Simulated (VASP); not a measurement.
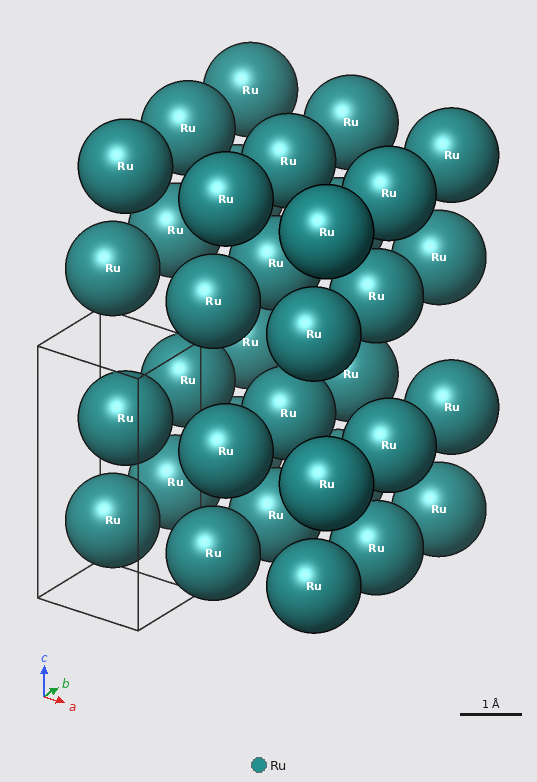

Fig. 1: The starting structure (spheres-only view of the cell of the calculation, repeated 3 × 3 × 2, seen slightly off an axis).

**Geometry relaxation, with input and output: Ru (part 1 of 2)**

- system: Ru (P6₃/mmc, 2 atoms in the cell)
- method: Kohn-Sham DFT of a periodic cell, r2SCAN with rVV10, VASP PAW PBE potentials, recommended, no spin polarisation (VASP 6.6.1)

The structure derives from an entry of the Crystallography Open Database.

INCAR
```
ALGO = Normal
BPARAM = 11.95
CPARAM = 0.0093
EDIFF = 1E-6
EDIFFG = -0.01
ENCUT = 600
IBRION = 2
ISIF = 3
ISMEAR = 1
IVDW_NL = 2
LASPH = True
LCHARG = False
LMIXTAU = True
LREAL = False
LUSE_VDW = True
LWAVE = False
METAGGA = R2SCAN
NELM = 80
NSW = 90
PREC = Accurate
SIGMA = 0.1
```

KPOINTS
```
k-points
0
Gamma
  15 15 9
```

POSCAR
```
Ru
1.0
    2.7058000000      0.0000000000      0.0000000000
   -1.3529000000      2.3432915400      0.0000000000
    0.0000000000      0.0000000000      4.2819000000
Ru
2
Direct
    0.3333333300      0.6666666700      0.2500000000
    0.6666666700      0.3333333300      0.7500000000
```

Launch command:
```bash
cat potpaw_PBE.64/Ru_pv/POTCAR > POTCAR
mpirun -np 1 vasp_std > vasp.out
```

OSZICAR
```
N       E                     dE             d eps       ncg     rms          rms(c)
DAV:   1     0.278985333097E+03    0.27899E+03   -0.19968E+04  4868   0.198E+03
DAV:   2    -0.532925820902E+02   -0.33228E+03   -0.32621E+03  5168   0.538E+02
DAV:   3    -0.609955460731E+02   -0.77030E+01   -0.74336E+01  5156   0.875E+01
DAV:   4    -0.610969999060E+02   -0.10145E+00   -0.10087E+00  6222   0.814E+00
DAV:   5    -0.610983610402E+02   -0.13611E-02   -0.13609E-02  5466   0.875E-01    0.231E+01
DAV:   6    -0.510950058041E+02    0.10003E+02   -0.12575E+01  4872   0.411E+01    0.177E+00
DAV:   7    -0.497528529008E+02    0.13422E+01   -0.57156E-01  4960   0.775E+00    0.827E-01
DAV:   8    -0.503064872550E+02   -0.55363E+00   -0.64394E-01  4898   0.667E+00    0.151E+00
DAV:   9    -0.503080714772E+02   -0.15842E-02   -0.12651E-02  4960   0.124E+00    0.739E-01
DAV:  10    -0.503770043689E+02   -0.68933E-01   -0.13059E-02  4896   0.142E+00    0.439E-01
DAV:  11    -0.503767563133E+02    0.24806E-03   -0.47916E-03  5102   0.717E-01    0.175E-01
DAV:  12    -0.503798614300E+02   -0.31051E-02   -0.98295E-03  4940   0.103E+00    0.234E-01
DAV:  13    -0.503803840927E+02   -0.52266E-03   -0.90380E-04  5030   0.327E-01    0.135E-01
DAV:  14    -0.503811809586E+02   -0.79687E-03   -0.12272E-03  4930   0.387E-01    0.455E-02
DAV:  15    -0.503812698147E+02   -0.88856E-04   -0.15666E-04  5214   0.123E-01    0.170E-02
DAV:  16    -0.503812806839E+02   -0.10869E-04   -0.59286E-06  5558   0.238E-02    0.175E-02
DAV:  17    -0.503813064406E+02   -0.25757E-04   -0.86387E-06  4994   0.255E-02    0.124E-02
DAV:  18    -0.503812959077E+02    0.10533E-04   -0.83838E-06  4972   0.299E-02    0.552E-03
DAV:  19    -0.503812982630E+02   -0.23553E-05   -0.51150E-07  2602   0.716E-03    0.212E-03
DAV:  20    -0.503812968674E+02    0.13956E-05   -0.98251E-08  2546   0.308E-03    0.131E-03
DAV:  21    -0.503812984070E+02   -0.15396E-05   -0.99239E-08  2530   0.308E-03    0.379E-04
DAV:  22    -0.503812976624E+02    0.74458E-06   -0.21189E-08  2522   0.147E-03
   1 F= -.50381298E+02 E0= -.50380824E+02  d E =-.503813E+02
       N       E                     dE             d eps       ncg     rms          rms(c)
DAV:   1    -0.508780423896E+02   -0.49674E+00   -0.11652E+01  4900   0.426E+01    0.678E+00
DAV:   2    -0.503650204715E+02    0.51302E+00   -0.14648E+00  4892   0.129E+01    0.104E+00
DAV:   3    -0.503553007463E+02    0.97197E-02   -0.87405E-02  4968   0.312E+00    0.670E-01
DAV:   4    -0.503555608153E+02   -0.26007E-03   -0.14547E-02  4920   0.118E+00    0.303E-01
DAV:   5    -0.503591965398E+02   -0.36357E-02   -0.71259E-03  4904   0.103E+00    0.597E-02
DAV:   6    -0.503601531748E+02   -0.95664E-03   -0.43015E-03  4904   0.788E-01    0.341E-02
DAV:   7    -0.503620142215E+02   -0.18610E-02   -0.80675E-04  4946   0.332E-01    0.280E-02
DAV:   8    -0.503620991042E+02   -0.84883E-04   -0.10339E-04  5302   0.950E-02    0.961E-03
DAV:   9    -0.503621050447E+02   -0.59405E-05   -0.12901E-05  5052   0.358E-02    0.372E-03
DAV:  10    -0.503621143593E+02   -0.93147E-05   -0.14259E-06  3060   0.112E-02    0.301E-03
DAV:  11    -0.503621052319E+02    0.91274E-05   -0.96687E-07  2596   0.941E-03    0.532E-04
DAV:  12    -0.503621124309E+02   -0.71990E-05   -0.18937E-07  2554   0.451E-03    0.679E-04
DAV:  13    -0.503621111236E+02    0.13073E-05   -0.63864E-08  2522   0.180E-03    0.150E-04
DAV:  14    -0.503621112000E+02   -0.76355E-07   -0.29818E-08  2518   0.107E-03
   2 F= -.50362111E+02 E0= -.50361588E+02  d E =0.191865E-01
       N       E                     dE             d eps       ncg     rms          rms(c)
DAV:   1    -0.506950303938E+02   -0.33292E+00   -0.69762E+00  4896   0.335E+01    0.435E+00
DAV:   2    -0.503821504607E+02    0.31288E+00   -0.91413E-01  4888   0.100E+01    0.866E-01
DAV:   3    -0.503786615235E+02    0.34889E-02   -0.46334E-02  4960   0.227E+00    0.351E-01
DAV:   4    -0.503781107482E+02    0.55078E-03   -0.96827E-03  4918   0.988E-01    0.163E-01
DAV:   5    -0.503816010772E+02   -0.34903E-02   -0.52630E-03  4904   0.850E-01    0.519E-02
DAV:   6    -0.503822985361E+02   -0.69746E-03   -0.23540E-03  4892   0.563E-01    0.354E-02
DAV:   7    -0.503832414584E+02   -0.94292E-03   -0.57976E-04  4936   0.276E-01    0.219E-02
DAV:   8    -0.503832676955E+02   -0.26237E-04   -0.61238E-05  5256   0.632E-02    0.781E-03
DAV:   9    -0.503832846530E+02   -0.16957E-04   -0.96847E-06  5138   0.283E-02    0.447E-03
DAV:  10    -0.503832825977E+02    0.20553E-05   -0.50968E-07  2618   0.624E-03    0.240E-03
DAV:  11    -0.503832854247E+02   -0.28270E-05   -0.16311E-07  2546   0.311E-03    0.186E-03
DAV:  12    -0.503832810033E+02    0.44214E-05   -0.22171E-07  2534   0.453E-03    0.668E-04
DAV:  13    -0.503832817257E+02   -0.72238E-06   -0.50857E-08  2514   0.134E-03
   3 F= -.50383282E+02 E0= -.50382797E+02  d E =-.198406E-02
```

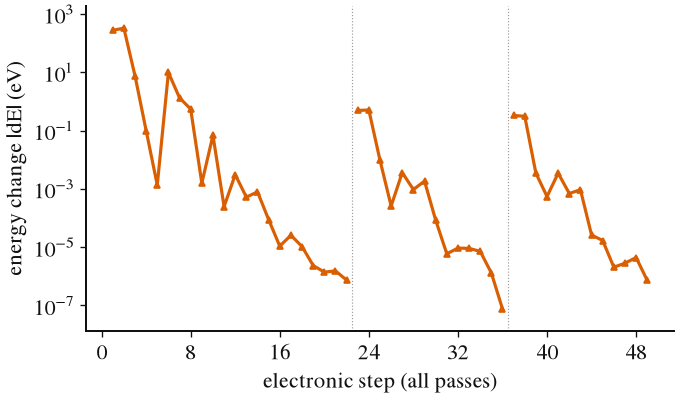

Fig. 2: Convergence of the self-consistent field: energy change |dE| against the electronic step. Each stretch between dotted lines is the SCF of one geometry step of a relaxation. The 3 ionic steps take 13 to 22 electronic steps each. The density is held fixed in the first few steps, and dE rises again when its update begins.

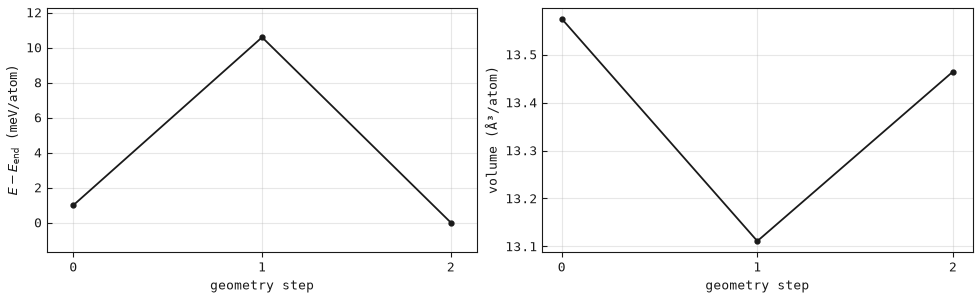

Fig. 3: Progress of the relaxation, step by step (steps are counted from 0). No atom moves by more than 0.005 Å relative to the cell. Cell: a = b 2.706 → 2.699 Å (−0.3 %), c 4.282 → 4.269 Å (−0.3 %). Volume −0.8 %. Among the contacts that change: Ru1–Ru2 2.650 → 2.643 Å, Ru1–Ru1 2.706 → 2.699 Å. The space group stays P6_3/mmc (No. 194). After 2 geometry steps the energy has fallen by 1.0 meV per atom. All forces vanish by symmetry, so only the cell relaxes. (Atoms are counted from 1 in the order of the input.)

Parts of OUTCAR
```
BPARAM = 11.95
   EDIFF = 1E-6
   EDIFFG = -0.01
   ENCUT = 600
   IBRION = 2
   ISIF = 3
   ISMEAR = 1
   IVDW_NL = 2
   LASPH = True
   LREAL = False
   METAGGA = R2SCAN
   NELM = 80
   NSW = 90
   PREC = Accurate

 ion  position               nearest neighbor table
   1  0.333  0.667  0.250-   2 2.65   2 2.65   2 2.65   2 2.65   2 2.65   2 2.65
   2  0.667  0.333  0.750-   1 2.65   1 2.65   1 2.65   1 2.65   1 2.65   1 2.65

  LATTYP: Found a hexagonal cell.
 ALAT       =     2.7058000000
 C/A-ratio  =     1.5824894671

  Lattice vectors:

 A1 = (   2.7058000000,   0.0000000000,   0.0000000000)
 A2 = (  -1.3529000000,   2.3432915400,   0.0000000000)
 A3 = (   0.0000000000,   0.0000000000,   4.2819000000)

Analysis of symmetry for initial positions (statically):
=====================================================================
 Subroutine PRICEL returns:
 Original cell was already a primitive cell.

 Routine SETGRP: Setting up the symmetry group for a
 hexagonal supercell.

 Subroutine GETGRP returns: Found 24 space group operations
 (whereof 12 operations were pure point group operations)
 out of a pool of 24 trial point group operations.

The static configuration has the point symmetry D_3d.
 The point group associated with its full space group is D_6h.

Analysis of symmetry for dynamics (positions and initial velocities):
=====================================================================
 Subroutine PRICEL returns:
 Original cell was already a primitive cell.

 Routine SETGRP: Setting up the symmetry group for a
 hexagonal supercell.

 Subroutine GETGRP returns: Found 24 space group operations
 (whereof 12 operations were pure point group operations)
 out of a pool of 24 trial point group operations.

The dynamic configuration has the point symmetry D_3d.
 The point group associated with its full space group is D_6h.

 Subroutine INISYM returns: Found 24 space group operations
 (whereof 12 operations are pure point group operations),
 and found     1 'primitive' translations

----------------------------------------------------------------------------------------

                                     Primitive cell

  volume of cell :      27.1493

  direct lattice vectors                    reciprocal lattice vectors
     2.705800000  0.000000000  0.000000000     0.369576465  0.213375072  0.000000000
    -1.352900000  2.343291540  0.000000000     0.000000000  0.426750143  0.000000000
     0.000000000  0.000000000  4.281900000     0.000000000  0.000000000  0.233541185

  length of vectors
     2.705800000  2.705800002  4.281900000     0.426750143  0.426750143  0.233541185

  position of ions in fractional coordinates (direct lattice)
     0.333333330  0.666666670  0.250000000
     0.666666670  0.333333330  0.750000000

  ion indices of the primitive-cell ions
   primitive index   ion index
                 1           1
                 2           2

----------------------------------------------------------------------------------------

 KPOINTS: k-points

Automatic generation of k-mesh.
 Grid dimensions read from file:
 generate k-points for:   15   15    9

 Generating k-lattice:

  Cartesian coordinates                     Fractional coordinates (reciprocal lattice)
     0.024638431  0.014225005  0.000000000     0.066666667  0.000000000  0.000000000
     0.000000000  0.028450010  0.000000000     0.000000000  0.066666667  0.000000000
     0.000000000  0.000000000  0.025949021     0.000000000  0.000000000  0.111111111

  Length of vectors
     0.028450010  0.028450010  0.025949021

  Shift w.r.t. Gamma in fractional coordinates (k-lattice)
     0.000000000  0.000000000  0.000000000

 Subroutine IBZKPT returns following result:
 ===========================================

 Found    135 irreducible k-points:

 Following reciprocal coordinates:
            Coordinates               Weight
  0.000000  0.000000  0.000000      1.000000
  0.066667  0.000000  0.000000      6.000000
  0.133333 -0.000000  0.000000      6.000000
  0.200000  0.000000  0.000000      6.000000
  0.266667 -0.000000  0.000000      6.000000
  0.333333 -0.000000  0.000000      6.000000
  0.400000 -0.000000  0.000000      6.000000
  0.466667  0.000000  0.000000      6.000000
  0.066667  0.066667  0.000000      6.000000
  0.133333  0.066667  0.000000     12.000000
  0.200000  0.066667  0.000000     12.000000
  0.266667  0.066667  0.000000     12.000000
  0.333333  0.066667  0.000000     12.000000
  0.400000  0.066667  0.000000     12.000000
  0.466667  0.066667  0.000000      6.000000
  0.133333  0.133333  0.000000      6.000000
  0.200000  0.133333  0.000000     12.000000
  0.266667  0.133333  0.000000     12.000000
  0.333333  0.133333  0.000000     12.000000
  0.400000  0.133333  0.000000     12.000000
  0.200000  0.200000  0.000000      6.000000
  0.266667  0.200000  0.000000     12.000000
  0.333333  0.200000  0.000000     12.000000
  0.400000  0.200000  0.000000      6.000000
 [... further k-points ...]
```

The VASP run behind this (2 atoms in its input) took 6 min of wall time on one MPI rank of Intel Xeon 6975P-C (Granite Rapids). The host was shared, so the time is rough.
